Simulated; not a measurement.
**VMo3I: from a guess to a relaxed structure**

Where does this trial cell of VMo3I go when cell and atoms are let free, and does the end survive a random kick?

Computed with an electronic-structure code (DFT PBE, scalar-relativistic, plane waves, PAW, unless a step's input says otherwise).

### Step 1. The system as given

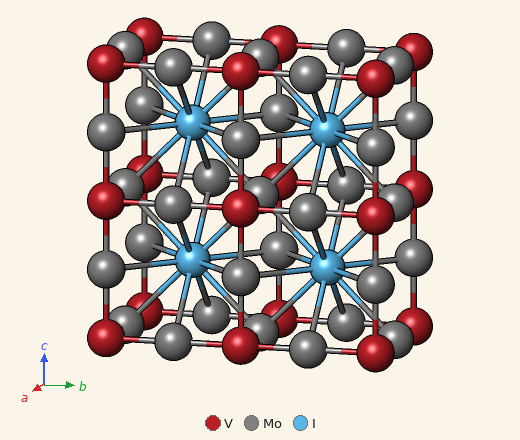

The starting structure, seen slightly off an axis (vanadium red, molybdenum grey, iodine blue). 1×2×2 cells are drawn. Atoms on the faces are drawn again on the opposite ones.

As a file:

```xyz
5
Lattice="4.5100 0.0000 0.0000 0.0000 4.5100 0.0000 0.0000 0.0000 4.5100" Properties=species:S:1:pos:R:3 pbc="T T T"
V     0.0000    0.0000    0.0000
Mo    0.0000    2.2550    0.0000
Mo    0.0000    0.0000    2.2550
Mo    2.2550    0.0000    0.0000
I     2.2550    2.2550    2.2550
```

Recipe of the guess: species swapped into a database cell of CeAlO3 (Pm-3m, No. 221), with I on the Ce sites, V on the Al sites and Mo on the O sites. The dimensions are guesses.

### Step 2. A first look at the guess

Contents of input.yaml:

```yaml
crystal:
  lattice:
    - [4.50999645, 0.0, 0.0]
    - [0.0, 4.50999645, 0.0]
    - [0.0, 0.0, 4.50999645]
  atoms:
    - { symbol: V, position: [0.0, 0.0, 0.0], spin: 2.0 }
    - { symbol: Mo, position: [0.0, 0.5, 0.0], spin: 1.0 }
    - { symbol: Mo, position: [0.0, 0.0, 0.5], spin: 1.0 }
    - { symbol: Mo, position: [0.5, 0.0, 0.0], spin: 1.0 }
    - { symbol: I, position: [0.5, 0.5, 0.5] }
basis:
  ecutwfc: 420
kpoints:
  mp_grid: { grid: [4, 4, 4] }
hamiltonian:
  xc: pbe
scf:
  occupations: { method: gaussian, width: 0.1 }
  lower_state_search: "off"
output:
  forces: true
  stress: true
  eigenvalues: true
  populations: true
magnetization:
  spin_polarized: true
```

Launch:

```console
$ dft run input.yaml --threads 1 --pin off --max-ram 2048MiB --backend cpu --events-out ev --progress --plain --runs-dir out
```

The log of the run, shortened:

```text
[...]
SCF converged after 17 iterations
Magnetization: 0.3255 μB (36.1627 up, 35.8373 down)
Absolute magnetization: 0.4085 μB (∫|ρ↑−ρ↓|, with the PAW one-centre terms)
Spin contamination: 0.0075 ħ² per cell (⟨S²⟩ above its minimum at these occupations)
Per-site moments (μB) at R_I (Å): [(-0.02827628749329075, 0.9301867678125), (0.07806883954457929, 0.9301867678125), (0.07806883954457935, 0.9301867678125), (0.07806883954457938, 0.9301867678125), (-0.003873973144045769, 1.3154827425804305)]
Free energy (F): -25285.271313 eV
[...]
E sigma→0 (E₀):  -25285.256466 eV
Entropy (-TS):   -0.029694 eV (-5.939 meV/atom)
Fermi energy:    17.093408 eV
[...]
  atom   2  Mo     0.00000000     0.00000000     0.00000000
  atom   3  Mo     0.00000000     0.00000000     0.00000000
  atom   4  Mo    -0.00000000    -0.00000000     0.00000000
  atom   5  I      0.00000000     0.00000000    -0.00000000
[...]
--- Stress (GPa, compression-positive) ---
       11.967584       0.000000       0.000000
        0.000000      11.967584       0.000000
        0.000000       0.000000      11.967584
  P = ⅓ Tr σ = 11.9676 GPa (119.676 kbar)
--- Band table (eV; the first three rows and the last of 20) ---
[...]
--- Löwdin populations: 5 sites ---
  site symbol       q [e]    m [muB]
     0      V     12.8232    -0.0412
     1     Mo     14.1114     0.1231
     2     Mo     14.1114     0.1231
     3     Mo     14.1114     0.1231
     4      I     16.4103    -0.0122
  spilling = 0.006004 (of n_electrons = 72.000000)
```

Wall time 11 s (1 thread of Arm Neoverse V1, shared host); peak memory 0.4 GiB.

Per atom:

```csv
atom,moment in the atom's sphere (μB),Löwdin electrons
V1,-0.03,12.82
Mo2,0.08,14.11
Mo3,0.08,14.11
Mo4,0.08,14.11
I5,0.00,16.41
```

The Löwdin counts miss 0.43 of the 72 electrons, which the atomic orbitals do not span, so they are no charges.

Read-out: pressure 12.0 GPa, largest force 0.00 eV/Å, gap on this mesh none (metal). A guess like this is first relaxed loosely on the coarse mesh.

### Step 3. A loose first relaxation

input.yaml: that of step 2 with these lines changed.

```diff
@@ -27 +27,6 @@
   spin_polarized: true
+relax:
+  adjacent_minimum: "off"
+  f_tol: 0.04
+  max_steps: 70
+  cell: { stress_tol: 0.4 }
```

Launch:

```console
$ dft run input.yaml --threads 1 --pin off --max-ram 2048MiB --backend cpu --events-out ev --progress --plain --runs-dir out
```

The log of the run:

```text
Warning: RAYON_NUM_THREADS=1 ignored (pool sized by the plan → 1); use --threads N
Engine: dft, aarch64-unknown-linux-gnu
Pseudopotentials: kind: paw
Pseudopotential: V, paw, valence charge 13, recommended cutoff 420 eV (normal), V.paw
Pseudopotential: Mo, paw, valence charge 14, recommended cutoff 420 eV (normal), Mo.paw
Pseudopotential: I, paw, valence charge 17, recommended cutoff 420 eV (normal), I.paw
Functional definition: PBE
  parameter kappa = 0.804
  parameter beta = 0.06672455060314922
  exchange = pbe_x(kappa = kappa, mu = beta*pi^2/3)
  correlation = pbe_c(beta = beta)
Crystal: 5 atoms, lattice volume = 91.734 Å³
Basis set: ecut = 420 eV, 1791 PW (Γ), exchange–correlation on 64×64×64 points (8 copies of the dense FFT grid, shifted against one another)
Bands: 47, of which v1, the nominal top of the filled ones, is band 36 counted from 1 (35 counted from 0)
Symmetry: 48 space group operations
Space group: Pm-3m (ITA 221), of the structure as read, at distance tolerance 4.5e-5 Å
Magnetic group: BNS 221.92 (UNI 1594), of the structure as read, at distance tolerance 4.5e-5 Å
k-points: 10 of 64
Non-local potential: V, projectors of the file, l = 0: 3, l = 1: 2, l = 2: 3, l = 3: 1
Non-local potential: Mo, projectors of the file, l = 0: 3, l = 1: 2, l = 2: 2, l = 3: 1
Non-local potential: I, projectors of the file, l = 0: 2, l = 1: 2, l = 2: 2, l = 3: 2
PAW form: soft (Blöchl's): semilocal exchange-correlation on the pseudo side does not see the compensation charge
PAW one-centre angular grid: V, 590 points (default); XC on 64 Gauss nodes
PAW one-centre angular grid: Mo, 590 points (default); XC on 64 Gauss nodes
PAW one-centre angular grid: I, 590 points (default); XC on 64 Gauss nodes
Initial density: superposition of atomic densities (chi_scale 0.1, normalization cell, long waves kept (reshape's long-wave potential 0.00 eV rms))
Starting moments: Σ|m| = 5 μB on 4 of 5 sites
Initial wavefunctions: pseudopotential atomic-orbital guess
Functional: x = pbe(κ = 0.804, μ = 0.2195149727645171), c = pbe(β = 0.06672455060314922)
SCF iter   1: F=—  HF=-25314.014922 eV  |F-HF|=—  |Δ(HF+E_count)|=         —  Δρ=2.33e-1 (↑1.64e-1 ↓2.33e-1)  dr2=2.58e2  dr2_m=2.44e0  M=1.595 μB ∫|m|=1.717 μB  β_m=0.30  ethr=3.10e-3  ⟨swp⟩=5.7  Hψ=3296  notcnv=0
preconditioner: auto → Kerker (q_TF=auto, 2.620 Å⁻¹)  [metal: Δε(μ)=0.088 eV  Ē_g=6.248 eV  σ=0.100 eV  W_gap=0.46  n_scr=26 (ndim 8)  ℏωp=21.2 eV  f_vac=0.000  D(μ)=4.82/eV (n_scr^D=32)]
spin=Collinear: Kerker preconditioning applied to the charge; magnetization (m = ρ↑ − ρ↓) channel mixes plain (no charge-response kernel on spin).
SCF iter   2: F=—  HF=-25292.173514 eV  |F-HF|=—  |Δ(HF+E_count)|=    2.18e1  Δρ=1.06e-1 (↑1.06e-1 ↓6.14e-2)  dr2=2.44e1  dr2_m=1.97e0  M=1.088 μB ∫|m|=1.132 μB  β_m=0.30  ethr=3.10e-3  ⟨swp⟩=3.8  Hψ=2330  notcnv=0  defer=70
SCF iter   3: F=—  HF=-25288.834253 eV  |F-HF|=—  |Δ(HF+E_count)|=    3.34e0  Δρ=5.38e-2 (↑5.38e-2 ↓4.48e-2)  dr2=1.40e1  dr2_m=8.97e-1  M=0.977 μB ∫|m|=1.036 μB  β_m=0.30  ethr=3.10e-3  ⟨swp⟩=2.9  Hψ=2015  notcnv=0  defer=67
SCF iter   4: F=—  HF=-25285.411082 eV  |F-HF|=—  |Δ(HF+E_count)|=    3.42e0  Δρ=3.43e-2 (↑2.11e-2 ↓3.43e-2)  dr2=6.71e-1  dr2_m=4.27e-1  M=1.110 μB ∫|m|=1.161 μB  β_m=0.30  ethr=3.10e-3  ⟨swp⟩=3.5  Hψ=2162  notcnv=0  defer=65
SCF iter   5: F=—  HF=-25285.202917 eV  |F-HF|=—  |Δ(HF+E_count)|=   2.08e-1  Δρ=2.40e-2 (↑2.40e-2 ↓1.65e-2)  dr2=2.64e-1  dr2_m=2.98e-1  M=0.860 μB ∫|m|=0.916 μB  β_m=0.30  ethr=9.31e-4  ⟨swp⟩=2.4  Hψ=1792  notcnv=0  defer=66
SCF iter   6: F=—  HF=-25285.201442 eV  |F-HF|=—  |Δ(HF+E_count)|=   1.47e-3  Δρ=1.69e-2 (↑1.48e-2 ↓1.69e-2)  dr2=6.26e-2  dr2_m=2.01e-1  M=0.597 μB ∫|m|=0.654 μB  β_m=0.30  ethr=3.67e-4  ⟨swp⟩=2.0  Hψ=1635  notcnv=0  defer=66
Mixer restart at iter 6: flushing history
spin-set hold released at iteration 6 (site moments contracting): the magnetisation degrees of freedom join the quasi-Newton model from the next iteration; the mixer history was flushed
SCF iter   7: F=—  HF=-25285.227975 eV  |F-HF|=—  |Δ(HF+E_count)|=   2.65e-2  Δρ=1.27e-2 (↑1.27e-2 ↓1.13e-2)  dr2=1.46e-2  dr2_m=1.17e-1  M=0.540 μB ∫|m|=0.588 μB  β_m=0.65  ethr=8.69e-5  ⟨swp⟩=2.0  Hψ=1145  notcnv=0  defer=66
SCF iter   8: F=—  HF=-25285.305909 eV  |F-HF|=—  |Δ(HF+E_count)|=   7.79e-2  Δρ=1.26e-2 (↑7.01e-3 ↓1.26e-2)  dr2=4.54e-1  dr2_m=1.57e-2  M=0.360 μB ∫|m|=0.391 μB  β_m=0.40  ethr=2.03e-5  ⟨swp⟩=2.8  Hψ=1855  notcnv=0  defer=66  recentre
SCF iter   9: F=—  HF=-25285.267855 eV  |F-HF|=—  |Δ(HF+E_count)|=   3.81e-2  Δρ=3.33e-3 (↑3.18e-3 ↓3.33e-3)  dr2=2.80e-3  dr2_m=8.51e-3  M=0.380 μB ∫|m|=0.405 μB  β_m=0.72  ethr=2.03e-5  ⟨swp⟩=2.1  Hψ=1903  notcnv=0  defer=66
SCF iter  10: F=—  HF=-25285.270876 eV  |F-HF|=—  |Δ(HF+E_count)|=   3.02e-3  Δρ=4.69e-4 (↑4.69e-4 ↓1.92e-4)  dr2=2.49e-4  dr2_m=6.59e-5  M=0.323 μB ∫|m|=0.386 μB  β_m=0.86  ethr=3.89e-6  ⟨swp⟩=2.0  Hψ=1334  notcnv=0  defer=66
SCF iter  11: F=—  HF=-25285.270930 eV  |F-HF|=—  |Δ(HF+E_count)|=   5.31e-5  Δρ=1.98e-4 (↑1.98e-4 ↓9.99e-5)  dr2=7.80e-5  dr2_m=5.28e-6  M=0.323 μB ∫|m|=0.399 μB  β_m=0.89  ethr=3.45e-7  ⟨swp⟩=2.0  Hψ=1121  notcnv=0  defer=66
SCF iter  12: F=—  HF=-25285.271312 eV  |F-HF|=—  |Δ(HF+E_count)|=   3.82e-4  Δρ=4.52e-5 (↑3.10e-5 ↓4.52e-5)  dr2=3.10e-6  dr2_m=7.65e-7  M=0.323 μB ∫|m|=0.403 μB  β_m=0.95  ethr=1.08e-7  ⟨swp⟩=2.0  Hψ=1267  notcnv=0  defer=66
SCF iter  13: F=—  HF=-25285.271313 eV  |F-HF|=—  |Δ(HF+E_count)|=   8.97e-7  Δρ=2.47e-5 (↑1.47e-5 ↓2.47e-5)  dr2=8.78e-7  dr2_m=1.84e-7  M=0.324 μB ∫|m|=0.405 μB  β_m=0.97  ethr=4.30e-9  ⟨swp⟩=2.0  Hψ=1295  notcnv=0  defer=66
SCF iter  14: F=—  HF=-25285.271313 eV  |F-HF|=—  |Δ(HF+E_count)|=   2.74e-7  Δρ=1.30e-5 (↑1.30e-5 ↓5.08e-6)  dr2=2.65e-7  dr2_m=4.38e-8  M=0.325 μB ∫|m|=0.407 μB  β_m=0.99  ethr=1.22e-9  ⟨swp⟩=2.1  Hψ=1182  notcnv=0  defer=66
iter 15 did not close the SCF: its close was put off for a magnetic moment that had not settled (scf_convergence_deferred on its scf_iter line)
SCF iter  15: F=-25285.271313 eV  HF=-25285.271313 eV  |F-HF|=2.56e-8  |Δ(HF+E_count)|=   8.07e-8  Δρ=4.85e-6 (↑4.85e-6 ↓2.24e-6)  dr2=3.35e-8  dr2_m=6.43e-9  M=0.325 μB ∫|m|=0.408 μB  β_m=0.99  ethr=1.39e-10  ⟨swp⟩=11.6  Hψ=4301  notcnv=0
iter 16 did not close the SCF: its close was put off for a magnetic moment that had not settled (scf_convergence_deferred on its scf_iter line)
SCF iter  16: F=-25285.271313 eV  HF=-25285.271313 eV  |F-HF|=2.58e-8  |Δ(HF+E_count)|=   1.44e-8  Δρ=2.44e-6 (↑2.15e-6 ↓2.44e-6)  dr2=2.73e-8  dr2_m=1.29e-10  M=0.325 μB ∫|m|=0.408 μB  β_m=0.88  ethr=4.65e-11  ⟨swp⟩=2.0  Hψ=2839  notcnv=0
SCF iter  17: F=-25285.271313 eV  HF=-25285.271313 eV  |F-HF|=6.34e-9  |Δ(HF+E_count)|=   1.26e-9  Δρ=1.29e-6 (↑1.02e-6 ↓1.29e-6)  dr2=6.57e-9  dr2_m=5.45e-11  M=0.325 μB ∫|m|=0.408 μB  ethr=3.79e-11  ⟨swp⟩=1.1  Hψ=1910  notcnv=0
SCF 1 converged in 17 iterations: F = -25285.271313 eV  dr2 = 6.57e-9
relax step   1: F+E_penalty+E_count = -25285.27131314 eV  Δ(F+E_penalty+E_count) = +0.000e0 eV  max|allowed force component| = 2.735e-29 eV/Å  Δτ_max = 0.0000 Å  P = +11.968 GPa  Ω = 91.734 Å³  (17 SCF iters, dr2 threshold 1.00e-7 eV, accepted)
[... 24 lines left out ...]
relax step   2: F+E_penalty+E_count = -25285.53429296 eV  Δ(F+E_penalty+E_count) = -2.630e-1 eV  max|allowed force component| = 7.205e-30 eV/Å  Δτ_max = 0.0000 Å  P = -1.808 GPa  Ω = 101.187 Å³  energy of the carried Pulay correction = -2.843e-3 eV  (13 SCF iters, dr2 threshold 5.00e-7 eV, accepted)
[... 23 lines left out ...]
relax step   3: F+E_penalty+E_count = -25285.54337784 eV  Δ(F+E_penalty+E_count) = -9.085e-3 eV  max|allowed force component| = 1.480e-29 eV/Å  Δτ_max = 0.0000 Å  P = -0.238 GPa  Ω = 99.838 Å³  energy of the carried Pulay correction = -2.454e-3 eV  (12 SCF iters, dr2 threshold 5.00e-7 eV, accepted)
[... 12 lines left out ...]
relax step   4: F+E_penalty+E_count = -25285.54575512 eV  Δ(F+E_penalty+E_count) = -2.377e-3 eV  max|allowed force component| = 5.022e-30 eV/Å  Δτ_max = 0.0000 Å  P = -0.231 GPa  Ω = 99.838 Å³  stress off target by 2.31e-1 GPa  SCF on the basis re-selected at this cell (its energy is not comparable with the rows above)  (6 SCF iters)
basis re-selected at this cell: Δ(F+E_penalty+E_count) = -2.377e-3 eV, ΔP = +0.007 GPa vs the last step (what re-selecting the basis moved, of the pressure what is left beyond the Pulay correction that the steps carried, after the strain that the cell walked since its last selection, with what the two solves' SCF thresholds leave and, on support functions, any second-order correction that the steps lacked; it is no measure of the basis error at this ecutwfc). This SCF's stress stands 2.31e-1 GPa from its target on what of the cell is left free (relax.cell.stress_tol is 4.00e-1 GPa) and its largest allowed force component is 5.02e-30 eV/Å (relax.f_tol is 4.00e-2 eV/Å): within both
SCF converged after 6 iterations
Magnetization: 0.2927 μB (36.1463 up, 35.8537 down)
Absolute magnetization: 0.3989 μB (∫|ρ↑−ρ↓|, with the PAW one-centre terms)
Spin contamination: 0.0097 ħ² per cell (⟨S²⟩ above its minimum at these occupations)
Per-site moments (μB) at R_I (Å): [(-0.03709204058746108, 0.956809344422573), (0.07797010836499173, 0.956809344422573), (0.07797010836499164, 0.956809344422573), (0.07797010836499163, 0.956809344422573), (-0.006732213165747371, 1.3531327514877125)]
Free energy (F): -25285.545755 eV
Harris-Foulkes:  -25285.545755 eV  (|F-HF|=1.18e-9)
Internal energy: -25285.513802 eV  (E = F + TS)
E sigma→0 (E₀):  -25285.529778 eV
Entropy (-TS):   -0.031953 eV (-6.391 meV/atom)
Fermi energy:    15.405135 eV
--- Per-component energies (eV) ---
  E_band       = -816.128343
  E_kinetic    = 1850.957753
  E_local      = -5904.685788  (includes V_loc(G=0)·N_el)
  E_nonlocal   = 300.281979
  E_hartree    = 2479.913616
  E_xc         = -805.030809
  E_vxc        = -975.685157  (∫ρ·V_xc dr)
  E_paw        = -15534.022134  (= ΣΔE_a)
  E_vpaw       = -1046.826243  (= ΣTr[D̂ρ^β])
  E_aug_tail   = 0.000479  (compensation charges beyond the density's cutoff)
  E_ewald      = -7672.928896
  E_smearing   = -0.031953  (= −TS)
  E_closure    = -0.000000  (closes the sum)
  Σ components = -25285.545755   (vs F -25285.545755, Δ=0.00e0)
--- Forces (eV/Å), atoms counted from 1 ---
  atom   1  V     -0.00000000     0.00000000    -0.00000000
  atom   2  Mo     0.00000000    -0.00000000    -0.00000000
  atom   3  Mo     0.00000000    -0.00000000    -0.00000000
  atom   4  Mo    -0.00000000    -0.00000000     0.00000000
  atom   5  I      0.00000000     0.00000000    -0.00000000
  max |Σ_I F_I| component: 1.39e-29 eV/Å
--- Stress (GPa, compression-positive) ---
       -0.231248       0.000000      -0.000000
        0.000000      -0.231248      -0.000000
       -0.000000      -0.000000      -0.231248
  P = ⅓ Tr σ = -0.2312 GPa (-2.312 kbar)
--- Band table (eV; the first three rows and the last of 20) ---
  k-point 0 ↑: bands = ["-48.3120", "-45.5268", "-45.5268", "-45.5118", "-31.8122", "-31.8122", "-31.8115", "-31.8115", "-31.8115", "-22.6662", "-22.6662", "-22.6662", "-19.6649", "-19.6649", "-19.6649", "-19.6518", "-19.6518", "-19.6518", "-19.1709", "-19.1709", "-19.1709", "0.6473", "10.8142", "10.9900", "10.9900", "10.9900", "11.1873", "11.1873", "11.1873", "12.2332", "12.2332", "12.8164", "12.8164", "13.9844", "15.0675", "15.0675", "15.0675", "17.1344", "17.3233", "17.3233", "17.3233", "19.0308", "19.0308", "19.0308", "19.0711", "19.0711", "19.4073"]
[... 3 lines left out ...]
--- Relaxed structure (3 steps of the walk, 3 accepted, 1 SCFs on fresh bases) ---
  F+E_penalty+E_count = -25285.54575512 eV   max|allowed force component| = 5.022e-30 eV/Å   (the final SCF, on the basis selected at the relaxed cell)
  cell:  # Å, volume = 99.8377 Å³
    - [4.639075609321566, -2.4876595115001794e-34, 5.135813185032629e-34]
    - [-2.4876595115001794e-34, 4.639075609321566, 0.0]
    - [7.703719777548943e-34, 0.0, 4.639075609321566]
  atoms:
    - { symbol: V, position: [2.846905336825685e-35, -2.81131902011729e-35, 7.117263342049642e-37] }
    - { symbol: Mo, position: [2.846905336828031e-35, 0.5, -6.405537007862485e-36] }
    - { symbol: Mo, position: [2.846905336829651e-35, -3.16718218722139e-35, 0.5] }
    - { symbol: Mo, position: [0.5, -2.4554558530146053e-35, -6.405537007862488e-36] }
    - { symbol: I, position: [0.5, 0.5, 0.5] }
--- Löwdin populations: 5 sites ---
  site symbol       q [e]    m [muB]
     0      V     12.7778    -0.0531
     1     Mo     14.0994     0.1177
     2     Mo     14.0994     0.1177
     3     Mo     14.0994     0.1177
     4      I     16.5057    -0.0129
  spilling = 0.005808 (of n_electrons = 72.000000)
```

Wall time 36 s (1 thread of Arm Neoverse V1, shared host); peak memory 0.43 GiB.

Relaxation path:

| step | energy from step 1 (eV/cell) | largest force component (eV/Å) | pressure (GPa) | volume (Å³) |
| --- | --- | --- | --- | --- |
| 1 | 0.0000 | 0.0000 | 11.97 | 91.73 |
| 2 | -0.2630 | 0.0000 | -1.81 | 101.19 |
| 3 | -0.2721 | 0.0000 | -0.24 | 99.84 |
| 4 | -0.2744 | 0.0000 | -0.23 | 99.84 |

Step 1 is the start. Step 4 repeats the geometry before it on a plane-wave basis chosen anew for that cell, so its energy need not be comparable with the rows above.

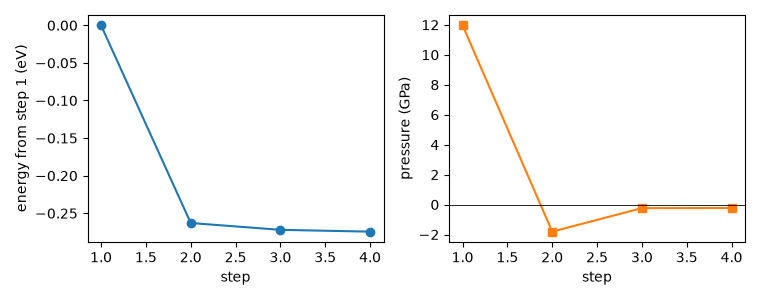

Energy and pressure along the relaxation.

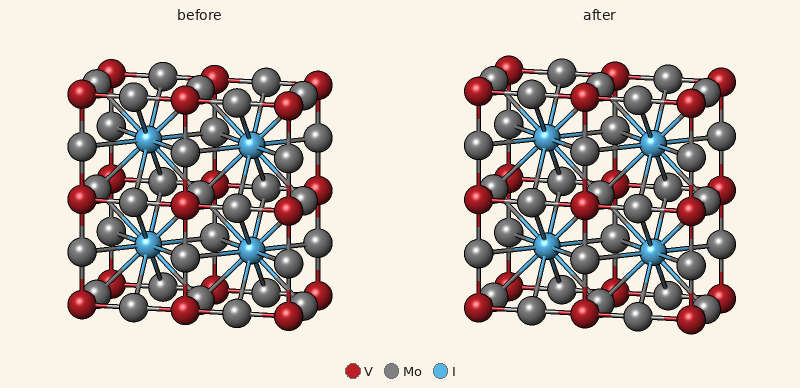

The structure before (left) and after (right) the relaxation, drawn at the same scale.

|  | before | after | change |
| --- | --- | --- | --- |
| a (Å) | 4.510 | 4.639 | +2.9 % |
| b (Å) | 4.510 | 4.639 | +2.9 % |
| c (Å) | 4.510 | 4.639 | +2.9 % |
| volume (Å³/atom) | 18.35 | 19.97 | +8.8 % |
| shortest distance (Å) | 2.255 | 2.320 | +2.9 % |
| space group (0.01 Å) | Pm-3m | Pm-3m | same |

Forces and stress were held to the start's 48 operations: a distortion of lower symmetry was not tested.

Per atom:

| atom | moment in the atom's sphere (μB) | Löwdin electrons |
| --- | --- | --- |
| V1 | -0.04 | 12.78 |
| Mo2 | 0.08 | 14.10 |
| Mo3 | 0.08 | 14.10 |
| Mo4 | 0.08 | 14.10 |
| I5 | -0.01 | 16.51 |

The Löwdin counts miss 0.42 of the 72 electrons, which the atomic orbitals do not span, so they are no charges.

(Continued in part 2 of 3.)
